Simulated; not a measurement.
# CaS (Oldhamite, Fm-3m): phonons and vibrational spectra, part 2 of 3

Wanted: phonon frequencies of CaS (Oldhamite, Fm-3m) and what follows from them.

DFT PBE, scalar-relativistic, plane waves, PAW; PAW set soft_1.

So far. Step 3 (Tight relaxation): The forces vanish by symmetry and the pressure is -0.008 GPa, within the tolerances set. The cell now holds 23.29 Å³/atom. The relaxed cell has a = 5.712 Å (conventional setting).

The database entry behind the starting cell differs from later determinations by our own check (0.1 to 0.3 % short, probably kX units), so it need not match the best structure at ambient conditions.

## (4) Zone-centre response

The zone centre comes first: it holds the modes that light can see, as far as symmetry allows. The response to a homogeneous field gives the Born charges and the dielectric tensor.

File input.yaml:

```yaml
crystal:
  lattice:
    - [0.0, 2.8559400276, 2.8559400276]
    - [2.8559400276, 0.0, 2.8559400276]
    - [2.8559400276, 2.8559400276, 0.0]
  atoms:
    - { symbol: Ca, position: [0.0, 0.0, 0.0] }
    - { symbol: S, position: [0.5, 0.5, 0.5] }
kpoints:
  mp_grid: { grid: [8, 8, 8] }
hamiltonian:
  xc: pbe
  pseudopotentials: { kind: paw, paw: { folder: soft_1 } }
scf:
  occupations: { method: fixed }
output:
  eigenvalues: true
phonons:
  method: dfpt
  dielectric: true
  rigid_motions: translations
```

Started as:

```
dft run input.yaml --threads 4 --pin off --max-ram 10240MiB --backend cpu --events-out ev --progress --plain --runs-dir out
```

Numbers of over 12 decimals in the logs are rounded to 6 here.

What it wrote:

```text
[...]
Crystal: 2 atoms, lattice volume = 46.588 Å³
Basis set: ecut = 420 eV, 941 PW (Γ), exchange–correlation on 54×54×54 points (8 copies of the dense FFT grid, shifted against one another)
Bands: 12, of which v1, the nominal top of the filled ones, is band 8 counted from 1 (7 counted from 0)
Symmetry: 48 space group operations
k-points: 59 of 512 (irreducible under 8 space group operations, time reversal used)
[...]
SCF iter   1: F=—  HF=-2723.532144 eV  |F-HF|=—  |Δ(HF+E_count)|=         —  Δρ=3.57e-2  dr2=7.92e-1  ethr=3.10e-3  ⟨swp⟩=4.8  Hψ=4135  notcnv=0  defer=32
[...]
SCF iter   9: F=-2723.264119 eV  HF=-2723.264119 eV  |F-HF|=1.82e-12  |Δ(HF+E_count)|=  6.91e-11  Δρ=4.15e-8  dr2=8.63e-13  ethr=1.00e-12  ⟨swp⟩=9.5  Hψ=5194  notcnv=0
SCF 1 converged in 9 iterations: F = -2723.264119 eV  dr2 = 8.63e-13
[...]
DFPT response loops at Γ: preconditioner auto → none (the input reference at scf.mixing.eps_inf says where Resta's filter doesn't serve); β = 0.50; Broyden in place of MSR1
── the response to a field inside a basis, on 8×8×8 k-points: an SCF that follows is theirs, and a resumed run solves both again ──
Bands: 9, of which v1, the nominal top of the filled ones, is band 8 counted from 1 (7 counted from 0)
k-points: 60 of 512 (irreducible under 12 space group operations)
[...]
Eigensolver: Dense (60 Hₖ)
SCF iter   1: F=—  HF=-2723.262713 eV  |F-HF|=—  |Δ(HF+E_count)|=         —  Δρ=6.34e-5  dr2=2.34e-7  ethr=1.00e-1
[...]
SCF iter   2: F=-2723.262714 eV  HF=-2723.262714 eV  |F-HF|=4.04e-7  |Δ(HF+E_count)|=   1.17e-6  Δρ=3.22e-5  dr2=6.00e-8  ethr=1.46e-9
SCF 1 converged in 2 iterations: F = -2723.262714 eV  dr2 = 6.00e-8
[...]
SCF converged after 9 iterations
Free energy (F): -2723.264119 eV
[...]
Internal energy: -2723.264119 eV  (E = F + TS)
E sigma→0 (E₀):  -2723.264119 eV
Fermi energy:    5.892362 eV
[...]
--- Band table (eV; the first three rows and the last of 59) ---
  k-point 0: bands = [... 4 lower, -5.3989, 5.8924, 5.8924, 5.8924, 9.9906, 10.0563, 10.0563, 10.0563]
  k-point 1: bands = [... 4 lower, -5.2941, 5.2392, 5.6724, 5.6724, 10.0422, 10.2811, 10.2811, 10.7650]
  k-point 2: bands = [... 4 lower, -5.0284, 4.0888, 5.2378, 5.2378, 10.1677, 10.8515, 10.8515, 12.0342]
  k-point 58: bands = [... 4 lower, -4.6749, 4.1293, 4.1293, 4.3645, 10.7058, 10.7058, 11.8554, 12.2725]
--- Phonons (Γ-DFPT): 2 representative perturbations + reference, on 59 of 512 k-points (Σ response iterations 6) ---
  k mesh reduced under 8 symmetry operations, with k and −k counted as one. Each operation leaves every solved perturbation unchanged. A smaller set is not considered because the run solves the response to a homogeneous field
  ASR residual: 5.381e-5 → 0.000e0 eV/Å²; symmetrization residual: 1.318e-6 eV/Å²
  ASR residual per site (eV/Å²): 2.31e-5 5.38e-5
  Γ frequencies (cm⁻¹): 0.00 0.00 0.00 214.73 214.73 214.73
  ε∞ (high-frequency dielectric tensor):
        4.986833    -0.000000     0.000000
       -0.000000     4.986833    -0.000000
        0.000000    -0.000000     4.986833
  ε⁰ (static dielectric tensor: ions relaxed, cell fixed):
       12.180058     0.000000     0.000000
        0.000000    12.180058     0.000000
        0.000000     0.000000    12.180058
  ε⁰ − ε∞ (ionic part):
        7.193225     0.000000     0.000000
        0.000000     7.193225     0.000000
        0.000000     0.000000     7.193225
  softest optical mode at Γ: 214.73 cm⁻¹; the repairs (sum rule, projections) moved no ω² at Γ by more than (0.72 cm⁻¹)²
  Born effective charges Z* (e; rows j = field, columns β = displacement):
    site 0:
         2.36500    0.00000    0.00000
        -0.00000    2.36500    0.00000
         0.00000    0.00000    2.36500
    site 1:
        -2.36500   -0.00000   -0.00000
         0.00000   -2.36500   -0.00000
        -0.00000   -0.00000   -2.36500
  Z* charge neutrality: 8.561e-4 e pre-enforcement
  solved inside a basis spanned on kpoints, on 8×8×8 k-points, its susceptibility summed on 12×12×12: ε∞ is read to err by 1.2e-2, Z* by 1.1e-2 e (field_mesh: kpoints solves on kpoints); Z* is corrected for what the basis lacks
  optical modes at Γ without the LO–TO term, one row a degenerate level:
      ω (cm⁻¹)  modes    IR ((D/Å)²/amu)
        214.73      3            21.7340
  optical modes at Γ + LO–TO along q̂ = [1.0000, 0.0000, 0.0000]:
      ω (cm⁻¹)  modes    IR ((D/Å)²/amu)
        214.73      2            14.4893
        335.58      1             7.2447
  optical modes at Γ + LO–TO along q̂ = [0.0000, 1.0000, 0.0000]:
      ω (cm⁻¹)  modes    IR ((D/Å)²/amu)
        214.73      2            14.4893
        335.58      1             7.2447
  optical modes at Γ + LO–TO along q̂ = [0.0000, 0.0000, 1.0000]:
      ω (cm⁻¹)  modes    IR ((D/Å)²/amu)
        214.73      2            14.4893
        335.58      1             7.2447
```

It took 9.3 s on 4 threads of Arm Neoverse V1, shared host; peak memory 0.42 GiB.

Numbers from this step:

- sum-rule residual before enforcement: 5.38e-5 eV/Å²
- miss of the charge sum rule: 8.56e-4 e
- estimated error of the dielectric tensor: 0.01216
- estimated error of the Born charges: 0.01110 e
- point group: m-3m
- highest optical mode at the zone centre (no LO-TO term): 214.7 cm⁻¹
- lowest optical zone-centre mode: 214.7 cm⁻¹
- mean high-frequency dielectric constant: 4.987
- largest Born charge (third of the trace): 2.365 e
- mean static dielectric constant: 12.18
- top of the zone-centre spectrum with the field: 335.6 cm⁻¹

Without the LO-TO term. Patterns of degenerate modes are one choice out of their space. Modes at Γ, with each element's share of the kinetic energy:

```
mode  frequency (cm⁻¹)  symmetry  Ca %  S %
   1               0.0  acoustic    56   44
   2               0.0  acoustic    56   44
   3               0.0  acoustic    56   44
   4             214.7       T1u    44   56
   5             214.7       T1u    44   56
   6             214.7       T1u    44   56
```

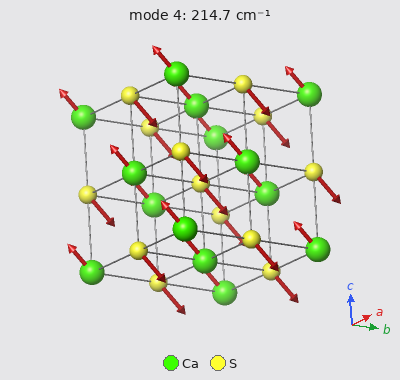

Displacement patterns of mode 4 at Γ; arrows are exaggerated. Some periodic images of atoms are drawn too.

Optical modes at the zone centre, without and with the macroscopic field of the longitudinal modes; each column is sorted by frequency, so a row need not hold one and the same mode. Modes with and without the field, by row:

```
rank among optical modes  no field (cm⁻¹)  q along (1, 0, 0) (cm⁻¹)
                       1            214.7                     214.7
                       2            214.7                     214.7
                       3            214.7                     335.6
```

Born charge (rows field, columns displacement) (e), principal values of the symmetric part by kind of site:

```
atom  atoms with these values    low  middle   high   mean
 Ca1                        1   2.37    2.37   2.37   2.37
  S2                        1  -2.37   -2.37  -2.37  -2.37
```

In full for S2:

```
-2.37  0.00  0.00
 0.00 -2.37  0.00
 0.00  0.00 -2.37
```

High-frequency dielectric tensor:

```
4.99 0.00 0.00
0.00 4.99 0.00
0.00 0.00 4.99
```

Static dielectric tensor (ions relaxed, fixed cell):

```
12.18  0.00  0.00
 0.00 12.18  0.00
 0.00  0.00 12.18
```

Transverse modes. Lines of the infrared spectrum (strongest = 100):

```
position (cm⁻¹)  label  relative intensity
            215    T1u                 100
```

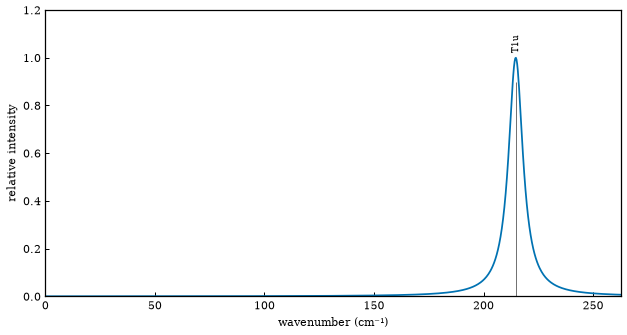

The infrared spectrum, broadened with Lorentzians of width 8 cm⁻¹; bars mark the lines.

Before it was imposed, the acoustic sum rule was missed by 5.4e-5 eV/Å² and the charge sum rule by 8.6e-4 e. Small misses are needed for a sound result but don't prove that mesh and cutoff are converged. The lowest optical mode is real, 215 cm⁻¹.

## (5) The dispersion

Stability and thermal properties need the whole zone. Linear response on a 4×4×4 q mesh gives force constants as far as a supercell of that size would, and the tensors from the zone-centre run are typed in so that the long-range dipole term is interpolated apart.

input.yaml, the sections that differ from step 4:

```yaml
phonons:
  method: dfpt
  qmesh: [4, 4, 4]
  temperatures: { t_max: 1000, t_step: 50 }
  qpath:
    path:
      - [[0.0, 0.0, 0.0], [0.5, 0.0, 0.5], [0.625, 0.25, 0.625]]
      - [[0.375, 0.375, 0.75], [0.0, 0.0, 0.0], [0.5, 0.5, 0.5], [0.5, 0.25, 0.75], [0.5, 0.0, 0.5]]
    npoints: 10
  non_analytic_term:
    high_frequency_dielectric_tensor: [[4.9868, 0.0, 0.0], [0.0, 4.9868, 0.0], [0.0, 0.0, 4.9868]]
    born_effective_charges:
      - { species: Ca, tensor: [[2.365, 0.0, 0.0], [0.0, 2.365, 0.0], [0.0, 0.0, 2.365]] }
      - { species: S, tensor: [[-2.365, 0.0, 0.0], [0.0, -2.365, 0.0], [0.0, 0.0, -2.365]] }
    source: "zone-centre run at this cell"
# crystal, kpoints, hamiltonian, scf, output: as in step 4
```

What it wrote:

```text
[...]
Crystal: 2 atoms, lattice volume = 46.588 Å³
Basis set: ecut = 420 eV, 941 PW (Γ), exchange–correlation on 54×54×54 points (8 copies of the dense FFT grid, shifted against one another)
Bands: 12, of which v1, the nominal top of the filled ones, is band 8 counted from 1 (7 counted from 0)
Symmetry: 48 space group operations
k-points: 29 of 512
[...]
SCF iter   1: F=—  HF=-2723.532223 eV  |F-HF|=—  |Δ(HF+E_count)|=         —  Δρ=3.57e-2  dr2=7.93e-1  ethr=3.10e-3  ⟨swp⟩=4.6  Hψ=2013  notcnv=0  defer=16
[...]
SCF iter   9: F=-2723.264119 eV  HF=-2723.264119 eV  |F-HF|=1.36e-12  |Δ(HF+E_count)|=  9.55e-11  Δρ=4.36e-8  dr2=9.48e-13  ethr=1.00e-12  ⟨swp⟩=9.4  Hψ=2511  notcnv=0
SCF 1 converged in 9 iterations: F = -2723.264119 eV  dr2 = 9.48e-13
[...]
NSCF: frozen V_eff on 29 k-points
[...]
DFPT response loops at q = (0, 0, 0) (fractional): preconditioner auto → none (the input reference at scf.mixing.eps_inf says where Resta's filter doesn't serve); β = 0.50; Broyden in place of MSR1
[...]
SCF converged after 9 iterations
Free energy (F): -2723.264119 eV
[...]
Internal energy: -2723.264119 eV  (E = F + TS)
E sigma→0 (E₀):  -2723.264119 eV
Fermi energy:    5.892362 eV
[...]
--- Band table (eV; the first three rows and the last of 29) ---
  k-point 0: bands = [... 4 lower, -5.3989, 5.8924, 5.8924, 5.8924, 9.9906, 10.0563, 10.0563, 10.0563]
  k-point 1: bands = [... 4 lower, -5.2941, 5.2392, 5.6724, 5.6724, 10.0422, 10.2811, 10.2811, 10.7650]
  k-point 2: bands = [... 4 lower, -5.0284, 4.0888, 5.2378, 5.2378, 10.1677, 10.8515, 10.8515, 12.0342]
  k-point 28: bands = [... 4 lower, -4.6749, 4.1293, 4.1293, 4.3645, 10.7058, 10.7058, 11.8554, 12.2725]
--- Phonons (Γ-DFPT): 2 representative perturbations + reference (Σ response iterations 7) ---
  ASR residual: 5.861e-5 → 0.000e0 eV/Å²; symmetrization residual: 1.260e-6 eV/Å²
  ASR residual per site (eV/Å²): 5.44e-5 5.86e-5
  Γ frequencies (cm⁻¹): 0.00 0.00 0.00 214.73 214.73 214.73
--- Phonons (arbitrary-q DFPT): 8 irreducible q on the 4×4×4 mesh ---
  q = [0.0000, 0.0000, 0.0000] (star 1, of the zone-centre solve; hermiticity 8.34e-7, symmetrization 9.97e-14): -0.00 0.00 0.00 214.73 214.73 214.73
  q = [0.0000, 0.0000, 0.2500] (star 8, 2 solved perturbations on 288 of 512 k-point pairs; hermiticity 8.52e-7, symmetrization 7.28e-13): 97.85 97.85 151.96 208.87 208.87 321.16
[...]
q = [0.0000, 0.2500, 0.2500] (star 6, 4 solved perturbations in 528 linear systems a pass and spin channel, the states on 164 of 512 k-point pairs; hermiticity 1.36e-6, symmetrization 2.19e-12): 88.93 88.93 172.19 219.82 219.82 276.15
[...]
sum rule: each row above includes the acoustic sum rule's correction from the zone centre's row sums; it moved no ω² by more than (0.71 cm⁻¹)²
  mesh force constants: q→R imaginary residual 3.27e-18; ASR residual 5.861e-5 → 0.000e0 eV/Å²; symmetrization residual 4.441e-15 eV/Å²
  interpolated dispersion: 63 rows × 6 modes
  density of states and harmonic sums: on the 20×20×20 q-mesh, interpolated from the force constants of a 4×4×4 supercell (with the dipole–dipole term of supplied tensors)
  largest difference from the sums on the solved wave vectors: F 1.09e-2 eV, S 1.50e-5 and C_V 3.99e-6 eV/K
  zero-point energy: 0.071337 eV/cell   skipped modes (ω ≤ 0): 3   left out of the sums: 6.25e-5 of the cell's modes: C_V's classical limit lies that fraction below 3 k_B per atom; for a crystal, a wire or a layer, F and S can be off by more, and a phonons.interpolated_qmesh denser along its periods is the remedy for the sampling
```

Elapsed: 65 s, on 4 threads; peak memory 0.88 GiB; 4.2 min of CPU time.

This step gave:

| Property | Result |
| --- | --- |
| sum-rule residual before enforcement | 5.86e-5 eV/Å² |
| lowest frequency on the path | 0 cm⁻¹ |
| highest frequency on the path or at a solved wavevector | 335.6 cm⁻¹ |
| mean frequency | 191.8 cm⁻¹ |
| Debye temperature (second moment) | 370 K |
| logarithmic mean frequency | 183.2 cm⁻¹ |
| lowest mode on the q mesh (acoustic modes at Γ apart) | 88.93 cm⁻¹ |
| zero-point energy per atom | 35.67 meV |
| heat capacity at 300 K | 23.15 J/(mol atoms K) |
| vibrational entropy at 300 K | 29.10 J/(mol atoms K) |

Frequencies (cm⁻¹) solved at each irreducible wavevector; negative means imaginary. Frequencies by wavevector, by row:

```
q in reciprocal lattice units  star  mode 1  mode 2  mode 3  mode 4  mode 5  mode 6
                        0 0 0     1       0       0       0   214.7   214.7   214.7
                     0 0 0.25     8    97.8    97.8     152   208.9   208.9   321.2
                     0 0 -0.5     4     154     154   188.8   188.8   260.1   269.3
                  0 0.25 0.25     6    88.9    88.9   172.2   219.8   219.8   276.1
                  0 0.25 -0.5    24   133.7   157.4   194.3   209.7   226.5   254.8
                 0 0.25 -0.25    12   132.1   149.6   191.9   210.4   227.7   269.1
                  0 -0.5 -0.5     3   119.5   119.5   179.2   223.2   223.2   242.8
              0.25 -0.5 -0.25     6   157.2   157.2   187.1     215   233.9   233.9
```

Interpolated from a 4×4×4 q mesh, with the LO-TO term (at Γ the limit along the path; where Γ stands inside the path, tables give the limit on arrival). Phonon branches along the path, in cm⁻¹:

```
    point  branch 1  branch 2  branch 3  branch 4  branch 5  branch 6
        Γ         0         0         0       215       215       336
        X       120       120       179       223       223       243
        U       140       169       180       210       237       240
jump to K       140       169       180       210       237       240
        Γ         0         0         0       215       215       336
        L       154       154       189       189       260       269
        W       157       157       187       215       234       234
        X       120       120       179       223       223       243
```

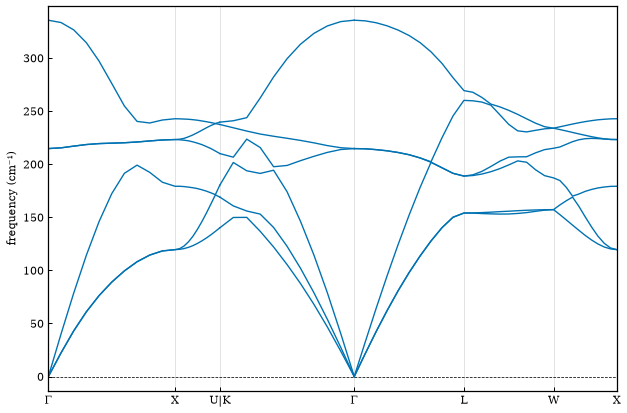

Phonon branches along the path.

The phonon density of states has structure finer than the step of the table below, so its rows give means over 25 cm⁻¹, whole bins alone (the curve runs from 2.5 to 338 cm⁻¹). Peaks (cm⁻¹: height): 157.5: 0.0524, 192.5: 0.0747, 217.5: 0.0799, 242.5: 0.0421.

Tetrahedra on a 20×20×20 mesh, mean over bins of 5 cm-1. Interpolated from a 4×4×4 q mesh. Phonon density of states against wavenumber; means over each step:

```
wavenumber (cm⁻¹)  phonon density of states (1/cm⁻¹/cell)
               25                                  3.3e-4
               50                                 0.00158
               75                                 0.00441
              100                                  0.0106
              125                                  0.0247
              150                                  0.0401
              175                                  0.0125
              200                                  0.0496
              225                                  0.0547
              250                                  0.0227
              275                                 0.00934
              300                                 0.00620
              325                                 0.00308
```

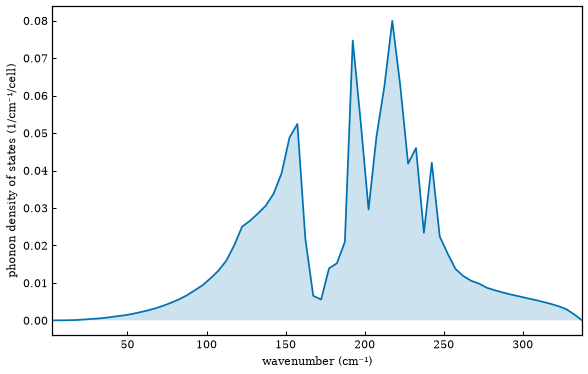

Phonon density of states, plotted against wavenumber.

The partial phonon density of states has structure finer than the step of the table below, so its rows give means over 20 cm⁻¹, whole bins alone (the curve runs from -10 to 355 cm⁻¹). Peaks (cm⁻¹: height): Ca 155.2: 0.0477, 194.2: 0.0215, 219.4: 0.0312; S 136.8: 0.00905, 194.2: 0.0457, 219.4: 0.0444, 242.4: 0.0294.

Phonopy on the run's constants, 17x17x17 mesh, Gaussian sigma 2.6 cm-1. Interpolated from a 4×4×4 q mesh. Partial phonon density of states against wavenumber; means over each step; values in 1/cm⁻¹/cell:

```
wavenumber (cm⁻¹)       Ca        S
                0   1.7e-5   1.3e-5
               20   1.5e-4   1.2e-4
               40   5.8e-4   4.5e-4
               60  0.00135  0.00101
               80  0.00311  0.00217
              100  0.00646  0.00398
              120   0.0145  0.00748
              140   0.0245  0.00833
              160   0.0273  0.00509
              180  0.00960  0.00673
              200   0.0156   0.0345
              220   0.0246   0.0369
              240  0.00966   0.0232
              260  0.00419  0.00955
              280  0.00359  0.00464
              300  0.00284  0.00341
              320  0.00185  0.00224
              340   2.3e-4   2.9e-4
```

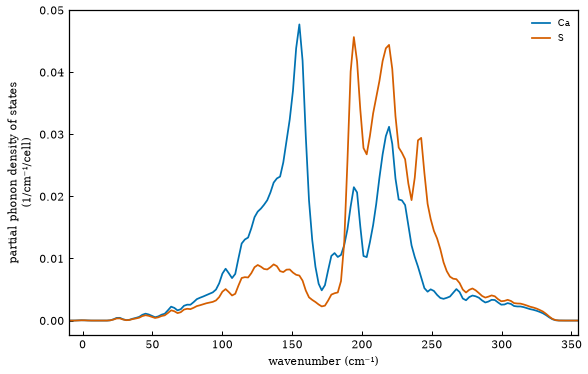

Partial phonon density of states, plotted against wavenumber.

Second derivatives of the energy by pair, one row for each kind of neighbour of each atom listed. Each entry sums the pair over the periodic images of the supercell that the q mesh stands for, and in a polar crystal it holds the long-range dipole part too. Force constants by pair, by row:

```
atom  neighbour  distance (Å)  third of the trace (eV/Å²)  along the pair's line (eV/Å²)
 Ca1     itself             0                       5.052                              –
 Ca1          S         2.856                     -0.6879                         -1.169
 Ca1         Ca         4.039                     -0.0272                        -0.7165
 Ca1          S         4.947                     -0.0182                         0.1858
 Ca1         Ca         5.712                     -0.1423                        -0.4096
 Ca1          S         6.386                      0.0281                         0.1646
 Ca1         Ca         6.996                     -0.0124                        -0.0929
  S2     itself             0                       5.268                              –
  S2         Ca         2.856                     -0.6879                         -1.169
  S2          S         4.039                     -0.0742                        -0.5651
  S2         Ca         4.947                     -0.0182                         0.1858
  S2          S         5.712                     -0.0726                        -0.2953
  S2         Ca         6.386                      0.0281                         0.1646
  S2          S         6.996                     -0.0131                        -0.0844
```

Harmonic thermodynamic functions per atom, from the density of states. Interpolated from a 4×4×4 q mesh. Thermodynamic functions, by row:

```
T (K)  F_vib (meV/atom)  S (J/mol-atom/K)  C_V (J/mol-atom/K)
    0             35.67                 0                   0
   50             35.49             1.468                4.34
  100             33.24             7.616               13.85
  200             18.59             20.07               21.17
  300             -7.13              29.1               23.15
  400            -40.95             35.88               23.91
  500            -81.02             41.25               24.27
  600            -126.2              45.7               24.48
  700            -175.5             49.48                24.6
  800            -228.6             52.77               24.68
  900            -284.8             55.68               24.73
 1000            -343.9             58.29               24.77
```

Harmonic mean-square displacement, third of the trace. Interpolated from a 4×4×4 q mesh. Mean square displacements, by row:

```
T (K)  Ca1 U_eq (Å²)  S2 U_eq (Å²)
    0        0.00264        0.0028
  100        0.00359       0.00358
  300        0.00838       0.00783
  600        0.01626       0.01505
```

Symmetry leaves 8 wavevectors to solve. The lowest mode among them, the acoustic zeros apart, lies at q = (0, 0.25, 0.25) and is real, 88.9 cm⁻¹.

(Continued in part 3 of 3.)

[Logs are printed without paths, hosts, clocks, repeated set-up lines and the standing remarks that a program may print on its own settings, such as how far it seeks lower states.]

[Hosts, paths, dates, database ids (printed as entryN), source tags and the programs' standing remarks are cut or masked in the printed files.]
